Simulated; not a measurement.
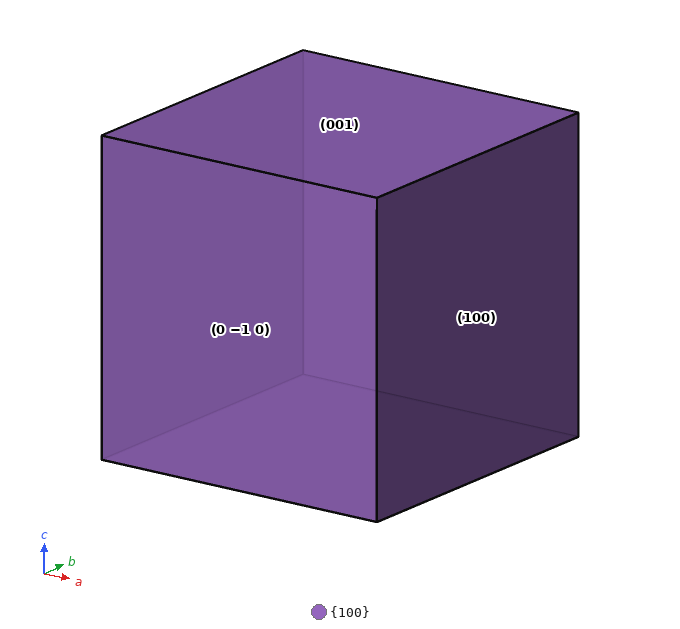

LiAu, space group Pm-3m (No. 221), a = 3.084 Å, b = 3.084 Å, c = 3.084 Å, α = 90.00°, β = 90.00°, γ = 90.00°. The shape was computed with the Donnay–Harker form of the Bravais–Friedel law: planes with larger spacing d grow more slowly and so show as larger faces; centring, glide planes and screw axes halve or divide d. Geometry: the structure of a calculation's input, shown in its standard cell. Forms under 0.4 % of the area are left out.

Describe the habit.

It is roughly equant (blocky). Widths along a, b and c stand as 1.00 : 1.00 : 1.00.

Which form makes up most of the surface, and how much?

{100}, with 6 faces and about 100 % of the area; its spacing is d = 3.084 Å.

List the forms with their spacings and shares.

```tsv
form	faces	d (Å)	share of area (%)
{100}	6	3.084	100.0
```

Time and hardware: the PBE single point behind this (16 atoms in its input) took 10 s (wall time) on 4 threads (processor not recorded). The program was a development build.
